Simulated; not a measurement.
Single-point calculation of MnO

The run: single-point calculation of MnO (Fm-3m, 4 atoms in the cell). Method and program: DFT PBE+U, scalar-relativistic, plane waves, PAW, Ueff = 3.9 eV on Mn d, spin-polarised.

The structure derives from an entry of the Crystallography Open Database. Figures and captions count atoms from 1; the log counts them from 0 in places.

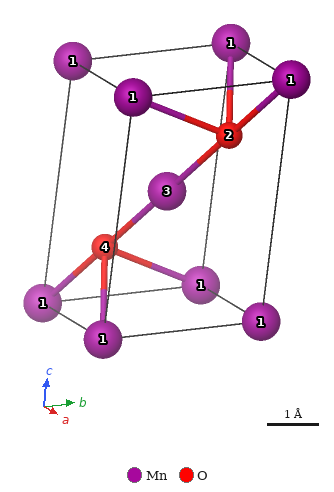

The input geometry (ball-and-stick view of the reduced cell, seen slightly off an axis; atoms are numbered from 1 in the order of the input). Near neighbours in the crystal (not all of them lie inside the picture): Mn has 6 O at 2.27 Å; O has 6 Mn at 2.27 Å.

The input:
```yaml
crystal:
  lattice:
    - [-2.2664522255, -2.2664522255, 4.532904451]
    - [-4.532904451, -2.2664522255, 2.2664522255]
    - [-2.2664522255, -4.532904451, 2.2664522255]
  atoms:
    - { symbol: Mn, position: [0.0, 0.0, 0.0], spin: 5.0 }
    - { symbol: O, position: [1.25, -0.75, -0.75] }
    - { symbol: Mn, position: [0.5, 0.5, 0.5], spin: -5.0 }
    - { symbol: O, position: [1.75, -0.25, -0.25] }
basis:
  ecutwfc: 420
  ecutrho_ratio: 4
kpoints:
  mp_grid: { grid: [8, 8, 8] }
hamiltonian:
  xc: pbe
  hubbard: { sites: [{ species: Mn, l: d, u_eff: 3.9 }] }
scf:
  occupations: { method: gaussian, width: 0.05 }
  lower_state_search: "off"
output:
  forces: true
  stress: true
  eigenvalues: true
  populations: true
  hubbard: { sites: [{ species: Mn, l: d }] }
magnetization:
  spin_polarized: true
checkpoint:
  read: start.run
  write: ck
  compress: false
  write_wavefunctions: false
  write_every: 100000
```

Command:
```bash
dft run input.yaml --threads 2 --pin off --max-ram 5120MiB --backend cpu --events-out ev --progress --plain --runs-dir out
```

Output:
```
basis.fft_grid_basis auto: the FFT boxes are laid along the combinations [[1, 0, -1], [0, 1, -1], [0, 0, 1]] of the cell's own vectors, 3.205, 3.205 and 5.552 Å long. The dense box has 24×24×40 points. Along the cell's own vectors, as sized, it would have 40×40×40, 2.78 times as many. Of the 12 symmetry operations that the crystal satisfies within crystal.symmetry.tolerance (time reversal apart; of a slab, those that keep its plane) the dense box along the cell's own vectors carries 12, and the one as laid loses 8 of those. basis.fft_grid_basis: typed keeps the cell's own vectors: state it where this run's energies or levels are differenced outside the engine with another run's, or held beside a run that keeps those vectors.
Mn: projections on atomic orbitals take those of the free atom [Ne] 3s2 3p6 3d5 4s2, of charge +0.00 (hamiltonian.pseudopotentials.projection_atoms); the dataset's partial waves leave at most 9.0e-7 of an orbital's norm unspanned inside its sphere
O: projections on atomic orbitals take those of the free atom [He] 2s2 2p4, of charge +0.00 (hamiltonian.pseudopotentials.projection_atoms); the dataset's partial waves leave at most 1.9e-8 of an orbital's norm unspanned inside its sphere
Engine: dft, x86_64-unknown-linux-gnu
Pseudopotentials: kind: paw
Pseudopotential: Mn, paw, valence charge 15, recommended cutoff 420 eV (normal), Mn.paw
Pseudopotential: O, paw, valence charge 6, recommended cutoff 420 eV (normal), O.paw
Functional definition: PBE
  parameter kappa = 0.804
  parameter beta = 0.06672455060314922
  exchange = pbe_x(kappa = kappa, mu = beta*pi^2/3)
  correlation = pbe_c(beta = beta)
Crystal: 4 atoms, lattice volume = 46.569 Å³
Basis set: ecut = 420 eV, 923 PW (Γ), FFT grids on a1−a3, a2−a3, a3, exchange–correlation on 48×48×80 points (8 copies of the dense FFT grid, shifted against one another)
Bands: 32, of which v1, the nominal top of the filled ones, is band 21 counted from 1 (20 counted from 0)
Symmetry: 12 space group operations
Space group: R-3m (ITA 166), of the structure as read, at distance tolerance 3.6e-5 Å
Magnetic group: BNS 166.102 (UNI 1332), of the structure as read, at distance tolerance 3.6e-5 Å
k-points: 65 of 512
Non-local potential: Mn, projectors of the file, l = 0: 3, l = 1: 2, l = 2: 3, l = 3: 1
Non-local potential: O, projectors of the file, l = 0: 2, l = 1: 2, l = 2: 1
PAW form: soft (Blöchl's): semilocal exchange-correlation on the pseudo side does not see the compensation charge
PAW one-centre angular grid: Mn, 590 points (default); XC on 64 Gauss nodes
PAW one-centre angular grid: O, 110 points (default); XC on 64 Gauss nodes
Initial density: read from a saved state, or passed on in memory by an earlier SCF of this step, an earlier step, the calling program or the single point that the run made first
Stability of the state it starts from, as read at its close in the collinear treatment: not read negative (Ritz values of 1 − χ₀K, real part plus size of imaginary part, from 0.89 to 1.0, by its mixing steps under the symmetry group of the SCF that read it); its run was given moments
Starting moments: Σ|m| = 10 μB on 2 of 4 sites; this step starts from the density that it was given
Initial wavefunctions: pseudopotential atomic-orbital guess
Functional: x = pbe(κ = 0.804, μ = 0.2195149727645171), c = pbe(β = 0.06672455060314922)
the translation (0.5, 0.5, 0.5) carries every atom to within crystal.symmetry.tolerance of an atom of its element with the starting moment reversed, but both spin channels are solved: the run starts from a saved state that isn't shown to keep it, or this solve from the single point that its walk made first
iter 1 solved again at ethr=1.85e-8 eV; its pass at ethr=3.10e-3 eV (dr2=7.76e-6 eV) is discarded
SCF iter   1: F=—  HF=-8931.254255 eV  |F-HF|=—  |Δ(HF+E_count)|=         —  Δρ=9.02e-5 (↑9.02e-5 ↓9.02e-5)  dr2=1.13e-5  dr2_m=3.65e-7  M=0.000 μB ∫|m|=9.519 μB  β_m=0.30  ethr=1.85e-8  ⟨swp⟩=3.0  Hψ=26744  notcnv=0
preconditioner: auto → none  [insulator: Δε(μ)=1.536 eV  Ē_g=12.886 eV  σ=0.050 eV  W_gap=1.00  n_scr=16 (ndim 8)  ℏωp=27.7 eV  f_vac=0.000  D(μ)=0.00/eV (n_scr^D=0)  ε∞_Penn≈5.6]
SCF iter   2: F=—  HF=-8931.254252 eV  |F-HF|=—  |Δ(HF+E_count)|=   2.44e-6  Δρ=4.60e-5 (↑4.60e-5 ↓4.60e-5)  dr2=1.07e-6  dr2_m=1.52e-7  M=0.000 μB ∫|m|=9.519 μB  β_m=0.32  ethr=1.85e-8  ⟨swp⟩=2.0  Hψ=5774  notcnv=0
SCF iter   3: F=—  HF=-8931.254252 eV  |F-HF|=—  |Δ(HF+E_count)|=   7.39e-8  Δρ=2.70e-5 (↑2.70e-5 ↓2.70e-5)  dr2=3.73e-7  dr2_m=4.68e-8  M=0.000 μB ∫|m|=9.519 μB  β_m=0.49  ethr=2.55e-9  ⟨swp⟩=1.1  Hψ=4334  notcnv=0
SCF iter   4: F=-8931.254252 eV  HF=-8931.254252 eV  |F-HF|=7.55e-10  |Δ(HF+E_count)|=   2.51e-8  Δρ=6.16e-6 (↑6.15e-6 ↓6.16e-6)  dr2=2.04e-8  dr2_m=4.85e-9  M=0.000 μB ∫|m|=9.519 μB  ethr=2.38e-10  ⟨swp⟩=2.9  Hψ=11937  notcnv=0
SCF 1 converged in 4 iterations: F = -8931.254252 eV  dr2 = 2.04e-8
  greatest PAW one-centre occupation: 1.004 electrons in one spin orbital (limit 2), on the Mn atom at site 2 (counted from 0), in its partial waves of l = 1
SCF converged after 4 iterations
Magnetization: 0.0000 μB (21.0000 up, 21.0000 down)
Absolute magnetization: 9.5201 μB (∫|ρ↑−ρ↓|, with the PAW one-centre terms)
Spin contamination: 4.9455 ħ² per cell (⟨S²⟩ above its minimum at these occupations)
Per-site moments (μB) at R_I (Å): [(4.286581529034587, 0.9349115430187501), (3.2512871049917417e-10, 0.9349115430187501), (-4.286581521637425, 0.9349115430187501), (3.2512799750327617e-10, 0.9349115430187501)]
Free energy (F): -8931.254252 eV
Harris-Foulkes:  -8931.254252 eV  (|F-HF|=7.55e-10)
Internal energy: -8931.254252 eV  (E = F + TS)
E sigma→0 (E₀):  -8931.254252 eV
Fermi energy:    11.536926 eV
--- Per-component energies (eV) ---
  E_band       = -552.453672
  E_kinetic    = 943.662222
  E_local      = -4593.434232  (includes V_loc(G=0)·N_el)
  E_nonlocal   = 606.094276
  E_hartree    = 1836.065599
  E_xc         = -368.016700
  E_vxc        = -469.965233  (∫ρ·V_xc dr)
  E_hubbard    = 1.062246  (on-site DFT+U / exact-exchange correction)
  E_vhub       = -18.356448  (the Hubbard potential's part of the band-sum identity)
  E_paw        = -2932.191639  (= ΣΔE_a)
  E_vpaw       = -692.597181  (= ΣTr[D̂ρ^β])
  E_aug_tail   = 0.004800  (compensation charges beyond the density's cutoff)
  E_ewald      = -4424.500824
  E_smearing   = -0.000000  (= −TS)
  E_closure    = -0.000000  (closes the sum)
  Σ components = -8931.254252   (vs F -8931.254252, Δ=0.00e0)
--- Forces (eV/Å), atoms counted from 1 ---
  atom   1  Mn     0.00000000     0.00000000    -0.00000000
  atom   2  O     -0.00000001    -0.00000001     0.00000001
  atom   3  Mn    -0.00000000     0.00000000     0.00000000
  atom   4  O      0.00000001     0.00000001    -0.00000001
  max |Σ_I F_I| component: 0.00e0 eV/Å
--- Stress (GPa, compression-positive) ---
       -1.986138      -0.865963       0.865963
       -0.865963      -1.986138       0.865963
        0.865963       0.865963      -1.986138
  P = ⅓ Tr σ = -1.9861 GPa (-19.861 kbar)
--- Band table (eV; the first three rows and the last of 130) ---
  k-point 0 ↑: bands = ["-69.5385", "-64.5149", "-38.3026", "-38.2760", "-38.2760", "-33.3715", "-33.3475", "-33.3475", "-6.9574", "-6.0743", "4.7406", "6.1814", "6.1814", "7.4704", "7.4704", "8.1389", "9.3403", "9.3403", "9.3412", "10.1996", "10.1996", "12.3051", "15.4944", "15.5776", "15.5776", "16.2505", "16.4041", "16.4041", "20.5816", "24.4248", "24.4248", "26.4885"]
  k-point 1 ↑: bands = ["-69.5380", "-64.5144", "-38.3018", "-38.2814", "-38.2773", "-33.3705", "-33.3542", "-33.3491", "-6.8500", "-6.0725", "4.9598", "6.1383", "6.2598", "7.2378", "7.3721", "8.0359", "8.6997", "9.0839", "9.3100", "10.2231", "10.2924", "13.2180", "15.3740", "15.5598", "15.6755", "16.1105", "16.4093", "17.3619", "20.4833", "23.3183", "24.7029", "25.3508"]
  k-point 2 ↑: bands = ["-69.5369", "-64.5130", "-38.2997", "-38.2942", "-38.2805", "-33.3709", "-33.3680", "-33.3531", "-6.5833", "-6.0608", "5.4219", "6.1272", "6.3726", "6.3773", "7.3030", "7.8167", "8.1571", "8.8113", "9.0965", "10.1829", "10.3260", "14.5644", "15.1244", "15.8168", "15.9280", "16.4295", "16.4970", "18.9253", "20.2903", "21.5229", "23.6522", "25.1145"]
  k-point 64 ↓: bands = ["-69.5388", "-64.5145", "-38.3024", "-38.2760", "-38.2760", "-33.3720", "-33.3475", "-33.3475", "-6.5611", "-6.5204", "5.6602", "6.2857", "6.2857", "7.1338", "7.4865", "7.4865", "8.4868", "8.7459", "8.7459", "10.7677", "10.7677", "14.6744", "14.7296", "15.5329", "15.5329", "15.6059", "16.2400", "16.2400", "22.5349", "22.9812", "26.1577", "26.1577"]
Occupation matrices written to [file]
--- Löwdin populations: 4 sites ---
  site symbol       q [e]    m [muB]
     0     Mn     13.7524     4.7194
     1      O      7.1193     0.0000
     2     Mn     13.7524    -4.7194
     3      O      7.1193     0.0000
  spilling = 0.006109 (of n_electrons = 42.000000)
--- Occupation matrices: 2 shells (run DFT+U table (all-electron-ortho-atomic); ε = 3.16e-3) ---
  Mn0 d_3D: site group Oh (m-3m); on the run's cell D3d (-3m)
  Mn0 d_3D up     Tr n = 4.9798  λ = 0.994 0.994 0.997 0.997 0.997  [5× z2 0.20 (T2g 0.60) T2g(0.60)/Eg(0.80)]
  Mn0 d_3D dn     Tr n = 0.2717  λ = 0.029 0.030 0.030 0.092 0.092  [3× xz 0.33 (T2g 1.00) T2g(1.00)/Eg(0.67) | 2× z2 0.50 (Eg 1.00) Eg(1.00)/Eg(1.00)]
  Mn2 d_3D: site group Oh (m-3m); on the run's cell D3d (-3m)
  Mn2 d_3D up     Tr n = 0.2717  λ = 0.029 0.030 0.030 0.092 0.092  [3× xz 0.33 (T2g 1.00) T2g(1.00)/Eg(0.67) | 2× z2 0.50 (Eg 1.00) Eg(1.00)/Eg(1.00)]
  Mn2 d_3D dn     Tr n = 4.9798  λ = 0.994 0.994 0.997 0.997 0.997  [5× z2 0.20 (T2g 0.60) T2g(0.60)/Eg(0.80)]
  Tr n, λ and their labels are of the run-group-symmetrised matrices; stabiliser: 24 of 48 elements of G0×{1,Θ} (closed), max defect 8.0e-9 at τ = 6.7e-4
```

File populations.tsv:
```
# site	symbol	l	j	q_up	q_dn
# orbitals = lowdin
# n_electrons = 42.000000
# spilling = 0.006109
# projection_atom_Mn: [Ne] 3s2 3p6 3d5 4s2
# projection_atom_O: [He] 2s2 2p4
0	Mn	0_3S	-	0.999737	0.999783
0	Mn	0_4S	-	0.255909	0.225325
0	Mn	1_3P	-	2.998884	2.998642
0	Mn	2_3D	-	4.981391	0.292722
1	O	0_2S	-	0.932074	0.932074
1	O	1_2P	-	2.627585	2.627585
2	Mn	0_3S	-	0.999783	0.999737
2	Mn	0_4S	-	0.225325	0.255909
2	Mn	1_3P	-	2.998642	2.998884
2	Mn	2_3D	-	0.292722	4.981391
3	O	0_2S	-	0.932074	0.932074
3	O	1_2P	-	2.627585	2.627585
```

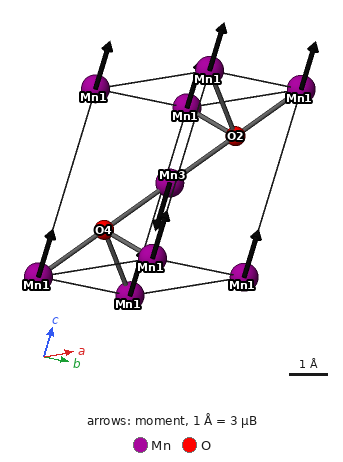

Magnetic moments of the sites as black arrows (ball-and-stick view of the reduced cell, seen at an oblique angle; atoms are numbered from 1 in the order of the input); small moments hardly show. The run is collinear, so the axis drawn is arbitrary. Site moments: Mn1 (4.29 μB); Mn3 (−4.29 μB). They are counted near the atoms and needn't add up to the moment of the cell.

Results in brief:

| quantity | value |
| --- | --- |
| outcome | converged |
| space group (tolerance 0.01 Å) | Fm-3m (225) |
| electrons treated | 42 |
| free energy | −8931.2543 eV |
| Fermi energy | 11.537 eV |
| gap on the k-point mesh | 1.54 eV |
| net moment of the cell | 0.00 μB |
| integrated absolute moment | 9.52 μB |
| pressure | −1.99 GPa |
| largest force (length of the vector) | under 0.001 eV/Å |
| hardware | 2 threads of AMD EPYC (Zen 4), 64 GiB of memory available, shared host |
| wall time | 4.5 s (CPU time 7.6 s) |
| peak memory | 0.53 GiB |

The program warns: the state was not tested for a lower one.
